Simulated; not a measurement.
# S₂Br₂: crystal structure

S₂Br₂, orthorhombic, space group Aea2 (No. 41), with a = 13.952 Å, b = 6.896 Å and c = 5.273 Å. Cell and atoms were relaxed with r²SCAN.

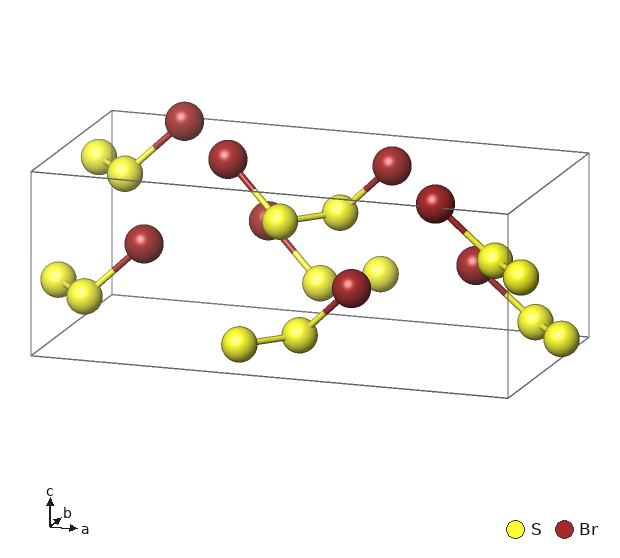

Thin lines mark the conventional cell. Atoms beyond the cell are drawn where they complete the neighbours of those inside.

Each S has one S and one Br neighbours, one at 1.93 Å and one at 2.28 Å. Each Br is bound to one S. The bonds drawn end within small groups of atoms, which aren't bound to one another.

The conventional cell holds 8 formula units in 507.3 Å³, which makes a density of 2.93 g/cm³. The run says nothing on whether this crystal structure is the stable one.

Cost of the run (cell relaxation, r2SCAN, SBr, 8 atoms, k-mesh 2×7×7, cutoff 500 eV): 57 s of wall time on 4 threads of Arm Neoverse V1, shared host.
